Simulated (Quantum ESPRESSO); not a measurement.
# Resistivity of Au from phonon scattering

Au, cubic, space group Fm3̄m (No. 225); a = 4.155 Å. Computed with PBE in Quantum ESPRESSO: phonons by linear response on 4 × 4 × 4 wavevectors and couplings interpolated to a 48 × 48 × 48 mesh.

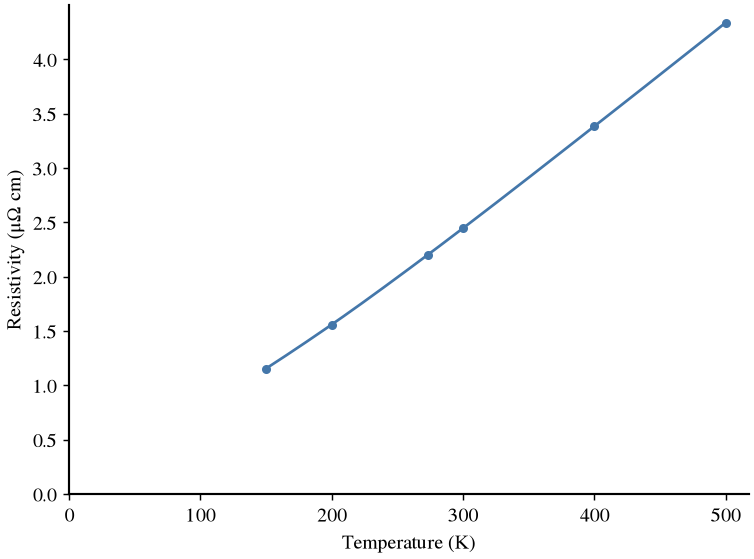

At 300 K scattering by phonons gives 2.45 μΩ cm. The measured resistivity of Au is 2.27 μΩ cm, so the calculation is 8 % too high. Impurities, defects and surfaces, which add to the resistivity of a real sample, are left out.

Spin–orbit coupling is left out; with Au in the crystal it can change these values noticeably.

Wall times in the study that this comes from, which may hold more runs than are used here (PBE, Au, 1 atom, cutoff 1034 eV), all on 8 MPI ranks of Arm Neoverse V1, shared host:

| program | run | k-mesh | q-mesh | fine q-mesh | dense mesh | wall time |
| --- | --- | --- | --- | --- | --- | --- |
| Quantum ESPRESSO's pw.x | SCF | 12×12×12 | – | – | – | 2.9 s |
| Quantum ESPRESSO's ph.x | phonons by linear response | 12×12×12 | 4×4×4 | – | – | 9.5 min |
| Quantum ESPRESSO's epw.x | resistivity from the Boltzmann equation | 8×8×8 | 4×4×4 | 24×24×24 | 48×48×48 | 21 min |

Each time is that of one step. Some steps read the files of earlier runs, which need not all be listed here.

[This study's Quantum ESPRESSO runs used version 7.5.]
